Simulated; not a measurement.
# NaCl: vibrational heat capacity

NaCl in the cubic space group Fm3̄m, with a = 5.464 Å. The phonons behind the curve were computed with LDA from displaced atoms in supercells that cover a 6 × 6 × 6 mesh of wavevectors (a plane-wave cutoff of 420 eV and 6 × 6 × 6 k-points for the unit cell), at the computed lattice constants.

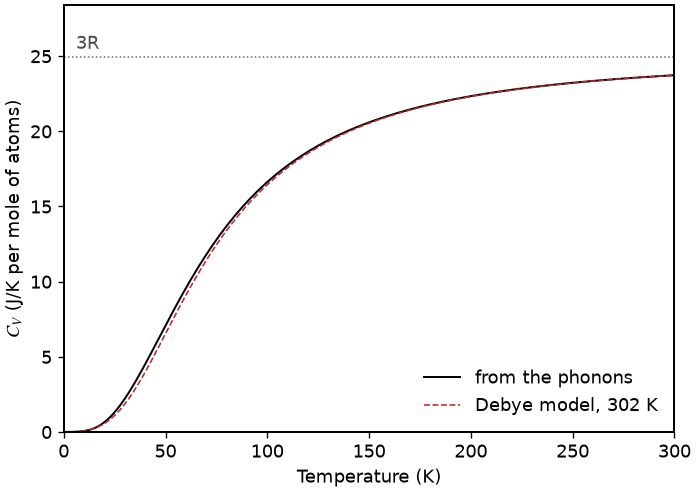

At 300 K the heat capacity is 23.7 J/K per mole of atoms, 95 % of the classical 3R = 24.9. Half of 3R is reached at 73 K and 90 % at 205 K. The highest phonon frequency is 270 cm⁻¹, which corresponds to 388 K: far below that temperature the stiffest modes are hardly excited. The dashed line is a Debye model with 302 K, taken from the second moment of the spectrum. It departs most near 45 K, where it is 0.6 J/K lower than the sum over the computed modes. The calculation is harmonic and at constant volume, so a measured heat capacity at constant pressure lies somewhat higher at high temperature.

Run time: 20 min on 8 threads of Arm Neoverse V2, shared host (finite-displacement phonons and thermal conductivity, LDA, NaCl, 2 atoms in the unit cell, k-mesh 6×6×6, cutoff 420 eV, q-mesh 6×6×6, third-order supercell 3×3×3, dense mesh 19×19×19).
